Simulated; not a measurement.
## SrO (Fm-3m): La_Sr, q = +1

Wanted: the geometry of La_Sr at charge +1 in SrO (Fm-3m), and the states that it brings. We take a cell of 54 host atoms with 1 Sr taken out and 1 La put in.

Program: an electronic-structure code. Level of theory: plane-wave PAW DFT, r2SCAN; relaxation and single points of a defect supercell at fixed charge in a uniform background. Results are calculated unless marked as measured.

### Step 1. Starting point

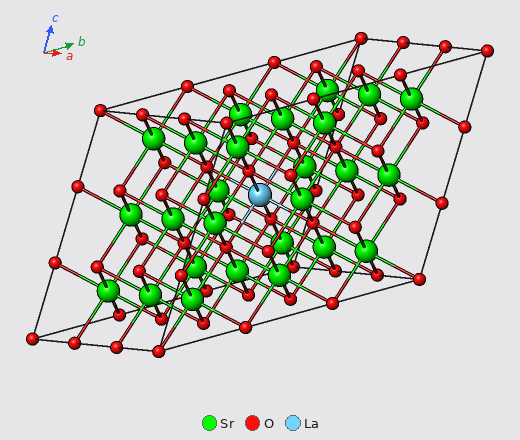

Start, viewed slightly off an axis; strontium green, oxygen red, lanthanum blue. Bonds to atoms that aren't drawn are left out. Some periodic images of atoms are drawn too.

The cell holds 54 atoms: 26 Sr, 27 O and 1 La. Cell: a = 10.947 Å, b = 10.947 Å, c = 10.947 Å, α = 60.0°, β = 60.0°, γ = 60.0°. It derives from SrO (space group Fm-3m). Nearest the centre at fractional (0.500, 0.500, 0.500): La27 at 0.00 Å, O30 at 2.58 Å, O36 at 2.58 Å, O52 at 2.58 Å, O48 at 2.58 Å, O46 at 2.58 Å, O34 at 2.58 Å, Sr11 at 3.65 Å. The cell carries charge +1.

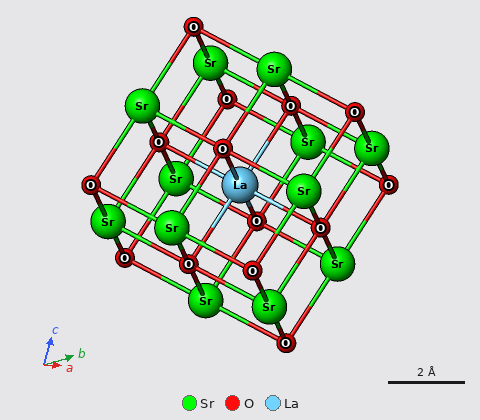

The atoms within 5 Å of the centre.

The host's dielectric constants go in as inputs: 3.86 for the electrons alone, 21.43 with the ions, computed on the host (DFPT, PBEsol, on the r2SCAN cell), and a cell off the functional's own equilibrium shifts the ionic part.

The cell's shortest repeat is 10.9 Å.

### Step 2. Relaxing the atoms, r2SCAN

Each atom starts 0.05 Å or so off its site in a random direction: a symmetric start keeps its symmetry, and would miss off-centre moves and Jahn–Teller distortions. Forces are taken at one point at (¼, ¼, ¼). The cell holds 1 electron fewer than the neutral one, with a uniform background that keeps it neutral on the whole.

File qp1.relax/input.yaml:

```yaml
crystal:
  lattice:
    - [0.0, 7.74040792, 7.74040792]
    - [7.74040792, 0.0, 7.74040792]
    - [7.74040792, 7.74040792, 0.0]
  atoms:
    - { symbol: Sr, position: [0.16666667, 0.16666667, 0.16666667] }
    - { symbol: O, position: [0.0, 0.0, 0.0] }
    - { symbol: Sr, position: [0.16666667, 0.16666667, 0.5] }
    - { symbol: O, position: [0.0, 0.0, 0.33333333] }
    - { symbol: Sr, position: [0.16666667, 0.16666667, 0.83333333] }
    - { symbol: O, position: [0.0, 0.0, 0.66666667] }
    - { symbol: Sr, position: [0.16666667, 0.5, 0.16666667] }
    - { symbol: O, position: [0.0, 0.33333333, 0.0] }
    - { symbol: Sr, position: [0.16666667, 0.5, 0.5] }
    - { symbol: O, position: [0.0, 0.33333333, 0.33333333] }
    - { symbol: Sr, position: [0.16666667, 0.5, 0.83333333] }
    - { symbol: O, position: [0.0, 0.33333333, 0.66666667] }
    - { symbol: Sr, position: [0.16666667, 0.83333333, 0.16666667] }
    - { symbol: O, position: [0.0, 0.66666667, 0.0] }
    - { symbol: Sr, position: [0.16666667, 0.83333333, 0.5] }
    - { symbol: O, position: [0.0, 0.66666667, 0.33333333] }
    - { symbol: Sr, position: [0.16666667, 0.83333333, 0.83333333] }
    - { symbol: O, position: [0.0, 0.66666667, 0.66666667] }
    - { symbol: Sr, position: [0.5, 0.16666667, 0.16666667] }
    - { symbol: O, position: [0.33333333, 0.0, 0.0] }
    - { symbol: Sr, position: [0.5, 0.16666667, 0.5] }
    - { symbol: O, position: [0.33333333, 0.0, 0.33333333] }
    - { symbol: Sr, position: [0.5, 0.16666667, 0.83333333] }
    - { symbol: O, position: [0.33333333, 0.0, 0.66666667] }
    - { symbol: Sr, position: [0.5, 0.5, 0.16666667] }
    - { symbol: O, position: [0.33333333, 0.33333333, 0.0] }
    - { symbol: La, position: [0.5, 0.5, 0.5] }
    - { symbol: O, position: [0.33333333, 0.33333333, 0.33333333] }
    - { symbol: Sr, position: [0.5, 0.5, 0.83333333] }
    - { symbol: O, position: [0.33333333, 0.33333333, 0.66666667] }
    - { symbol: Sr, position: [0.5, 0.83333333, 0.16666667] }
    - { symbol: O, position: [0.33333333, 0.66666667, 0.0] }
    - { symbol: Sr, position: [0.5, 0.83333333, 0.5] }
    - { symbol: O, position: [0.33333333, 0.66666667, 0.33333333] }
    - { symbol: Sr, position: [0.5, 0.83333333, 0.83333333] }
    - { symbol: O, position: [0.33333333, 0.66666667, 0.66666667] }
    - { symbol: Sr, position: [0.83333333, 0.16666667, 0.16666667] }
    - { symbol: O, position: [0.66666667, 0.0, 0.0] }
    - { symbol: Sr, position: [0.83333333, 0.16666667, 0.5] }
    - { symbol: O, position: [0.66666667, 0.0, 0.33333333] }
    - { symbol: Sr, position: [0.83333333, 0.16666667, 0.83333333] }
    - { symbol: O, position: [0.66666667, 0.0, 0.66666667] }
    - { symbol: Sr, position: [0.83333333, 0.5, 0.16666667] }
    - { symbol: O, position: [0.66666667, 0.33333333, 0.0] }
    - { symbol: Sr, position: [0.83333333, 0.5, 0.5] }
    - { symbol: O, position: [0.66666667, 0.33333333, 0.33333333] }
    - { symbol: Sr, position: [0.83333333, 0.5, 0.83333333] }
    - { symbol: O, position: [0.66666667, 0.33333333, 0.66666667] }
    - { symbol: Sr, position: [0.83333333, 0.83333333, 0.16666667] }
    - { symbol: O, position: [0.66666667, 0.66666667, 0.0] }
    - { symbol: Sr, position: [0.83333333, 0.83333333, 0.5] }
    - { symbol: O, position: [0.66666667, 0.66666667, 0.33333333] }
    - { symbol: Sr, position: [0.83333333, 0.83333333, 0.83333333] }
    - { symbol: O, position: [0.66666667, 0.66666667, 0.66666667] }
  host:
    repeats: [3, 3, 3]
    atoms:
      - { symbol: Sr, position: [0.5, 0.5, 0.5] }
      - { symbol: O, position: [0.0, 0.0, 0.0] }
total_charge: 1
basis:
  ecutwfc: 500
  xc_grid: 2
hamiltonian:
  xc: r2scan
  pseudopotentials: { kind: paw, paw: { folder: soft_1 } }
kpoints:
  mp_grid: { grid: [1, 1, 1], shift: [0.25, 0.25, 0.25] }
scf:
  occupations: { method: fixed }
  max_iter: 80
output:
  forces: true
  charged_corrections:
    epsilon: 3.86
    static_epsilon: 21.43
    defect_position: [0.5, 0.5, 0.5]
relax:
  f_tol: 0.02
  max_steps: 80
  random_displacement: { amplitude: 0.05, seed: 3221 }
checkpoint:
  write: "../qp1.relax.run"
  compress: false
  write_wavefunctions: true
  write_every: 100000
```

Started as:

```
dft run input.yaml --threads 8 --pin off --max-ram 15073MiB --backend cpu --events-out ev --progress --plain --runs-dir out
```

Numbers of over 12 decimals in the logs are rounded to 6 here.

Log:

```text
[... repeated set-up lines and file paths are left out, and long positions are rounded to six places ...]
Engine: dft, aarch64-unknown-linux-gnu
Pseudopotentials: kind: paw
Pseudopotential: Sr, paw, valence charge 10, recommended cutoff 500 eV (meta_gga), soft_1/Sr.paw
Pseudopotential: O, paw, valence charge 6, recommended cutoff 500 eV (meta_gga), soft_1/O.paw
Pseudopotential: La, paw, valence charge 11, recommended cutoff 500 eV (meta_gga), soft_1/La.paw
Functional definition: r2SCAN
  parameter k0 = 0.174
  parameter k1 = 0.065
  parameter a1 = 4.9479
  exchange = r2scan_x(k0 = k0, k1 = k1, a1 = a1)
  correlation = r2scan_c
Crystal: 54 atoms, lattice volume = 927.516 Å³
Basis set: ecut = 500 eV, 23505 PW (Γ), exchange–correlation on 160×160×160 points (8 copies of the dense FFT grid, shifted against one another)
Bands: 270, of which v1, the nominal top of the filled ones, is band 216 counted from 1 (215 counted from 0)
Symmetry: 1 space group operations
k-points: 1
Non-local potential: Sr, projectors of the file, l = 0: 3, l = 1: 2, l = 2: 2
Non-local potential: O, projectors of the file, l = 0: 2, l = 1: 2, l = 2: 1
Non-local potential: La, projectors of the file, l = 0: 3, l = 1: 2, l = 2: 2, l = 3: 3
PAW form: soft (Blöchl's): semilocal exchange-correlation on the pseudo side does not see the compensation charge
PAW frozen core: Sr, regenerated for the run's functional (the file was generated under x = pbe(κ = 0.804, μ = 0.219515), c = pbe(β = 0.066725))
PAW frozen core: O, regenerated for the run's functional (the file was generated under x = pbe(κ = 0.804, μ = 0.219515), c = pbe(β = 0.066725))
PAW frozen core: La, regenerated for the run's functional (the file was generated under x = pbe(κ = 0.804, μ = 0.219515), c = pbe(β = 0.066725))
PAW one-centre angular grid: Sr, 302 points (default); XC on 160 Gauss nodes
PAW one-centre angular grid: O, 302 points (default); XC on 160 Gauss nodes
PAW one-centre angular grid: La, 974 points (default); XC on 160 Gauss nodes
Initial density: superposition of atomic densities (chi_scale 0.1, normalization cell, long waves kept (reshape's long-wave potential 0.04 eV rms))
Initial wavefunctions: pseudopotential atomic-orbital guess
Functional: x = r2scan, c = r2scan; τ floored in thin density (d = 2e-4 eV/Å³)
SCF iter   1: F=—  HF=-114150.553515 eV  |F-HF|=—  |Δ(HF+E_count)|=         —  Δρ=7.09e-2  dr2=3.72e1  dr2_τ=1.80e0  ethr=3.10e-3  ⟨swp⟩=11.0  Hψ=1311  notcnv=0  defer=51
preconditioner: auto → Resta (q_TF=auto, 2.402 Å⁻¹)  ε∞=3.3  [insulator: Δε(μ)=3.017 eV  Ē_g=15.505 eV  n_scr=228 (ndim 8)  ℏωp=23.7 eV  f_vac=0.000  ε∞_Penn≈3.3]
SCF iter   2: F=—  HF=-114150.095082 eV  |F-HF|=—  |Δ(HF+E_count)|=   4.58e-1  Δρ=2.88e-2  dr2=1.02e1  dr2_τ=1.14e0  ethr=3.10e-3  ⟨swp⟩=6.0  Hψ=622  notcnv=0  defer=51
SCF iter   3: F=—  HF=-114149.938952 eV  |F-HF|=—  |Δ(HF+E_count)|=   1.56e-1  Δρ=1.58e-2  dr2=2.50e0  dr2_τ=1.48e-1  ethr=2.37e-3  ⟨swp⟩=5.0  Hψ=317  notcnv=0  defer=51
SCF iter   4: F=—  HF=-114150.623217 eV  |F-HF|=—  |Δ(HF+E_count)|=   6.84e-1  Δρ=5.34e-3  dr2=2.72e-1  dr2_τ=1.80e-2  ethr=5.78e-4  ⟨swp⟩=6.0  Hψ=475  notcnv=0  defer=51
SCF iter   5: F=—  HF=-114150.662019 eV  |F-HF|=—  |Δ(HF+E_count)|=   3.88e-2  Δρ=2.70e-3  dr2=5.89e-2  dr2_τ=6.17e-3  ethr=6.30e-5  ⟨swp⟩=6.0  Hψ=423  notcnv=0  defer=52
SCF iter   6: F=—  HF=-114150.652371 eV  |F-HF|=—  |Δ(HF+E_count)|=   9.65e-3  Δρ=4.22e-4  dr2=9.86e-4  dr2_τ=1.18e-4  ethr=1.36e-5  ⟨swp⟩=4.0  Hψ=413  notcnv=0  defer=52
SCF iter   7: F=—  HF=-114150.655107 eV  |F-HF|=—  |Δ(HF+E_count)|=   2.74e-3  Δρ=1.23e-4  dr2=1.11e-4  dr2_τ=1.29e-5  ethr=2.28e-7  ⟨swp⟩=2.0  Hψ=462  notcnv=0  defer=52
SCF iter   8: F=—  HF=-114150.655106 eV  |F-HF|=—  |Δ(HF+E_count)|=   9.24e-7  Δρ=4.77e-5  dr2=1.66e-5  dr2_τ=2.24e-6  ethr=2.58e-8  ⟨swp⟩=2.0  Hψ=406  notcnv=0  defer=52
SCF iter   9: F=-114150.655106 eV  HF=-114150.655106 eV  |F-HF|=1.44e-7  |Δ(HF+E_count)|=   1.77e-7  Δρ=9.18e-6  dr2=4.58e-7  dr2_τ=7.78e-8  ethr=2.31e-9  ⟨swp⟩=4.0  Hψ=922  notcnv=0
SCF 1 converged in 9 iterations: F = -114150.655106 eV  dr2 = 4.58e-7
  greatest PAW one-centre occupation: 0.989 electrons in one spin orbital (limit 2), on the Sr atom at site 4 (counted from 0), in its partial waves of l = 0
relax step   1: F+E_penalty+E_count = -114150.65510612 eV  Δ(F+E_penalty+E_count) = +0.000e0 eV  max|allowed force component| = 1.549e0 eV/Å  Δτ_max = 0.0000 Å  (9 SCF iters, dr2 threshold 1.00e-5 eV, accepted)
[... the SCF cycles and remarks between the steps are left out from here to the last step ...]
relax step   2: F+E_penalty+E_count = -114150.92550747 eV  Δ(F+E_penalty+E_count) = -2.704e-1 eV  max|allowed force component| = 1.307e0 eV/Å  Δτ_max = 0.1949 Å  (6 SCF iters, dr2 threshold 1.00e-4 eV, accepted)
relax step   3: F+E_penalty+E_count = -114151.80588533 eV  Δ(F+E_penalty+E_count) = -8.804e-1 eV  max|allowed force component| = 7.454e-2 eV/Å  Δτ_max = 0.1059 Å  (6 SCF iters, dr2 threshold 1.00e-4 eV, accepted)
SCF iter   1: F=—  HF=-114151.805289 eV  |F-HF|=—  |Δ(HF+E_count)|=         —  Δρ=3.33e-4  dr2=8.65e-4  dr2_τ=1.11e-2  ethr=3.56e-6  ⟨swp⟩=6.0  Hψ=650  notcnv=0  defer=52
SCF iter   2: F=—  HF=-114151.805752 eV  |F-HF|=—  |Δ(HF+E_count)|=   4.63e-4  Δρ=1.43e-4  dr2=1.75e-4  dr2_τ=1.59e-5  ethr=2.00e-7  ⟨swp⟩=2.0  Hψ=480  notcnv=0  defer=52
SCF iter   3: F=—  HF=-114151.805726 eV  |F-HF|=—  |Δ(HF+E_count)|=   2.57e-5  Δρ=7.03e-5  dr2=3.63e-5  dr2_τ=5.71e-6  ethr=4.04e-8  ⟨swp⟩=2.0  Hψ=412  notcnv=0  defer=51
SCF iter   4: F=—  HF=-114151.807477 eV  |F-HF|=—  |Δ(HF+E_count)|=   1.75e-3  Δρ=2.14e-5  dr2=3.42e-6  dr2_τ=4.95e-7  ethr=8.40e-9  ⟨swp⟩=2.0  Hψ=412  notcnv=0  defer=51
SCF iter   5: F=—  HF=-114151.807478 eV  |F-HF|=—  |Δ(HF+E_count)|=   1.24e-6  Δρ=6.23e-6  dr2=2.65e-7  dr2_τ=4.12e-8  ethr=7.92e-10  ⟨swp⟩=2.0  Hψ=413  notcnv=0  defer=51
SCF iter   6: F=-114151.807478 eV  HF=-114151.807478 eV  |F-HF|=1.19e-8  |Δ(HF+E_count)|=   1.75e-7  Δρ=2.40e-6  dr2=3.87e-8  dr2_τ=5.25e-9  ethr=2.31e-11  ⟨swp⟩=5.0  Hψ=989  notcnv=0
SCF 4 converged in 6 iterations: F = -114151.807478 eV  dr2 = 3.87e-8
relax step   4: F+E_penalty+E_count = -114151.80747839 eV  Δ(F+E_penalty+E_count) = -1.593e-3 eV  max|allowed force component| = 6.125e-3 eV/Å  Δτ_max = 0.0072 Å  (6 SCF iters, accepted)
NSCF: frozen V_eff on 1 k-points
the search or the solves at the SCF's close may have found levels that the self-consistency loop had missed (the run counts none). By its estimate they hold under 1e-12 electrons; where the run keeps them, the occupations were computed again with them
the band table was solved once a step of the walk had ended and its energy, with any forces and stress, was formed, with the checks that follow a solve (1396 applications of the Hamiltonian). They found nothing against the state; [...]
iter 1 solved again at ethr=8.95e-12 eV; its pass at ethr=3.10e-3 eV (dr2=3.87e-8 eV) is discarded
SCF iter   1: F=—  HF=-114151.807478 eV  |F-HF|=—  |Δ(HF+E_count)|=         —  Δρ=2.39e-6  dr2=3.86e-8  dr2_τ=5.24e-9  ethr=8.95e-12  ⟨swp⟩=1.0  Hψ=751  notcnv=0
SCF iter   2: F=-114151.807478 eV  HF=-114151.807478 eV  |F-HF|=2.15e-9  |Δ(HF+E_count)|=   1.89e-9  Δρ=1.04e-6  dr2=6.96e-9  dr2_τ=1.54e-9  ethr=8.94e-12  ⟨swp⟩=4.0  Hψ=759  notcnv=0
SCF 5 converged in 2 iterations: F = -114151.807478 eV  dr2 = 6.96e-9
NSCF: frozen V_eff on 1 k-points
the band table was solved once a step of the walk had ended and its energy, with any forces and stress, was formed, with the checks that follow a solve (928 applications of the Hamiltonian). They found nothing against the state; [...]
SCF converged after 2 iterations
Free energy (F): -114151.807478 eV
Harris-Foulkes:  -114151.807478 eV  (|F-HF|=2.15e-9)
Internal energy: -114151.807478 eV  (E = F + TS)
E sigma→0 (E₀):  -114151.807478 eV
Fermi energy:    7.587353 eV
--- Per-component energies (eV) ---
  E_band       = -1853.461197
  E_kinetic    = 10888.272507
  E_local      = -23599.504840  (includes V_loc(G=0)·N_el)
  E_nonlocal   = 7525.318559
  E_hartree    = 6367.023688
  E_xc         = -6389.200159
  E_vxc        = -7421.081719  (∫ρ·V_xc dr)
  E_paw        = -80386.141886  (= ΣΔE_a)
  E_vpaw       = -2405.867663  (= ΣTr[D̂ρ^β])
  E_aug_tail   = 0.007401  (compensation charges beyond the density's cutoff)
  E_vtau       = 425.349805  (kinetic-family band-sum trace: ∫τ·v_τ [+ j·A + Jᵃ·Aᵃ] dr)
  E_ewald      = -28552.991619
  E_core_change = -4.591129  (= ΣΔE_core)
  E_smearing   = -0.000000  (= −TS)
  E_closure    = 0.000000  (closes the sum)
  E_deformation_potential = 18.745382  (in the stress; not in F)
  Σ components = -114151.807478   (vs F -114151.807478, Δ=0.00e0)
--- Forces (eV/Å), atoms counted from 1 ---
  atom   1  Sr     0.00057018     0.00020007    -0.00014658
  atom   2  O      0.00065926     0.00005490     0.00044573
  [... 6 atoms left out ...]
  atom   9  Sr    -0.00057357     0.00003824    -0.00042553
  [... 1 atom left out ...]
  atom  11  Sr    -0.00052183     0.00010034    -0.00068290
  [... 3 atoms left out ...]
  atom  15  Sr     0.00007733     0.00029584    -0.00033711
  [... 11 atoms left out ...]
  atom  27  La    -0.00044410    -0.00010826    -0.00034609
  [... 2 atoms left out ...]
  atom  30  O      0.00014921    -0.00025272     0.00603736
  [... 3 atoms left out ...]
  atom  34  O     -0.00024213     0.00549813    -0.00003183
  [... 1 atom left out ...]
  atom  36  O     -0.00612337    -0.00015206    -0.00012963
  [... 9 atoms left out ...]
  atom  46  O      0.00587954    -0.00020954    -0.00004710
  [... 1 atom left out ...]
  atom  48  O      0.00024370    -0.00597894     0.00045741
  [... 3 atoms left out ...]
  atom  52  O     -0.00008418     0.00032149    -0.00533492
  [... 2 atoms left out ...]
  max |Σ_I F_I| component: 9.28e-4 eV/Å
--- Charged-cell corrections in eV (Makov–Payne, q = +1.000 e, ε = 21.430) ---
  F (periodic)     = -114151.807478  (uncorrected; the corrections below are reported, never added to it)
  E_corr1          = +0.099502  (monopole, q²α_M/2εL)
  F Makov-Payne    = -114151.707976  (F + E_corr1; no measured alignment; for a localised charge, not one spread in a band: unchecked)
  no potential alignment in this run, which stands beside a crystal: run the host's input off dft write-host-input, and read the two finished runs by dft place-levels (neither reads a slab, a wire or a sheet, whose cell leaves a vacuum)
--- Band table (eV) ---
  k-point 0: bands = ["-25.7240", "-25.6729", "-25.6619", "-25.6618", [... 262 left out ...] "15.1850", "15.1850", "15.1969", "15.5607"]
--- Relaxed structure (4 steps of the walk, 4 accepted, 0 SCFs on fresh bases) ---
  F+E_penalty+E_count = -114151.80747839 eV   max|allowed force component| = 6.125e-3 eV/Å
  atoms:
    - { symbol: Sr, position: [0.166524, 0.166771, 0.166720] }
    - { symbol: O, position: [-0.000307, -8.814666112021403e-5, -0.000112] }
    [... 6 atoms left out ...]
    - { symbol: Sr, position: [0.163867, 0.499935, 0.499895] }
    [... 1 atom left out ...]
    - { symbol: Sr, position: [0.163892, 0.499925, 0.835688] }
    [... 3 atoms left out ...]
    - { symbol: Sr, position: [0.163882, 0.835733, 0.499874] }
    [... 11 atoms left out ...]
    - { symbol: La, position: [0.499676, 0.499929, 0.499880] }
    [... 2 atoms left out ...]
    - { symbol: O, position: [0.339495, 0.339724, 0.660111] }
    [... 3 atoms left out ...]
    - { symbol: O, position: [0.339489, 0.660141, 0.339708] }
    [... 1 atom left out ...]
    - { symbol: O, position: [0.339448, 0.660105, 0.660074] }
    [... 9 atoms left out ...]
    - { symbol: O, position: [0.659902, 0.339734, 0.339693] }
    [... 1 atom left out ...]
    - { symbol: O, position: [0.659859, 0.339684, 0.660069] }
    [... 3 atoms left out ...]
    - { symbol: O, position: [0.659849, 0.660098, 0.339659] }
    [... 2 atoms left out ...]
```

Elapsed: 58 s, on 8 threads of Arm Neoverse V1, shared host; peak memory 2.4 GiB; 7.3 min of CPU time.

The steps of the relaxation:

```
step  energy less that of the first step (eV)  largest force component (eV/Å)
   1                                   0.0000                          1.5492
   2                                  -0.2704                          1.3071
   3                                  -1.1508                          0.0745
   4                                  -1.1524                          0.0061
```

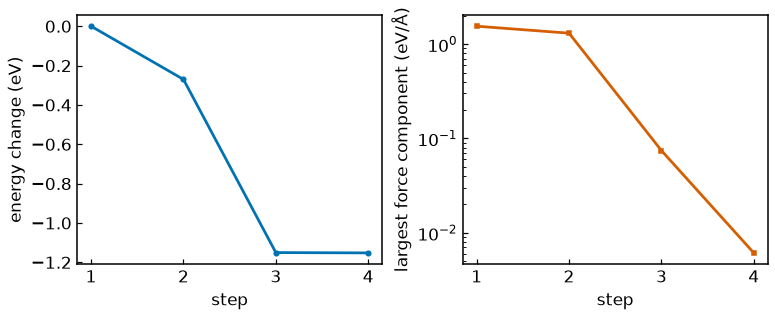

Energy and largest force along the relaxation.

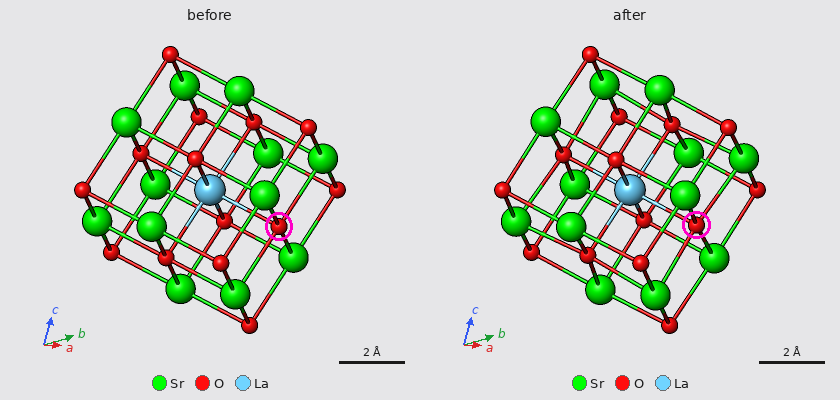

Before and after: the atoms that start within 5 Å of the centre. O52, which moves most, is ringed if it is among them.

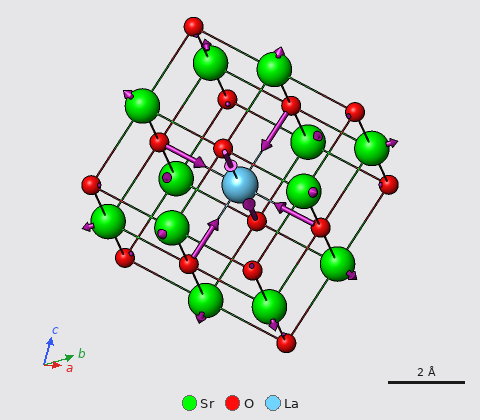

Displacements in the relaxation from the typed sites near the centre, exaggerated, the mean shift taken out; the longest in the cell stands for 0.10 Å.

The atoms that moved most (Å, from the sites as typed, ahead of the random displacement, the mean shift of all atoms taken out):

```
atom      dx      dy      dz  length
 O52   0.000   0.000  -0.101   0.101
 O48   0.000  -0.100   0.000   0.100
 O34   0.000   0.100   0.000   0.100
 O36  -0.100   0.000   0.000   0.100
 O46   0.100   0.000   0.000   0.100
 O30   0.000   0.000   0.100   0.100
Sr25  -0.019  -0.019   0.000   0.027
Sr43  -0.019   0.000   0.019   0.027
```

The largest force component ends at 0.0061 eV/Å, within the tolerance of 0.02 eV/Å. The energy fell by 1.15 eV, counted from the randomly displaced start.

Neighbours of La27 at the end:

```
atom  distance (Å)
 O52         2.480
 O34         2.480
 O36         2.480
 O48         2.480
 O46         2.480
 O30         2.480
Sr21         3.676
Sr11         3.676
Sr45         3.676
 Sr9         3.676
Sr31         3.676
Sr23         3.676
Sr33         3.676
Sr15         3.676
Sr29         3.676
Sr39         3.676
```

[end of part 1 of 2]

[Logs are printed without paths, hosts, clocks, repeated set-up lines and the standing remarks that a program may print on its own settings, such as how far it seeks lower states.]

[Hosts, paths, dates, database ids (printed as entryN), source tags and the programs' standing remarks are cut or masked in the printed files.]

[A defect's name tells the site on which it was built; relaxed atoms can leave that site.]

[For some hosts the program warned that the k-mesh of the response run may be too coarse for force constants and the static dielectric constant; such warnings are not shown here.]
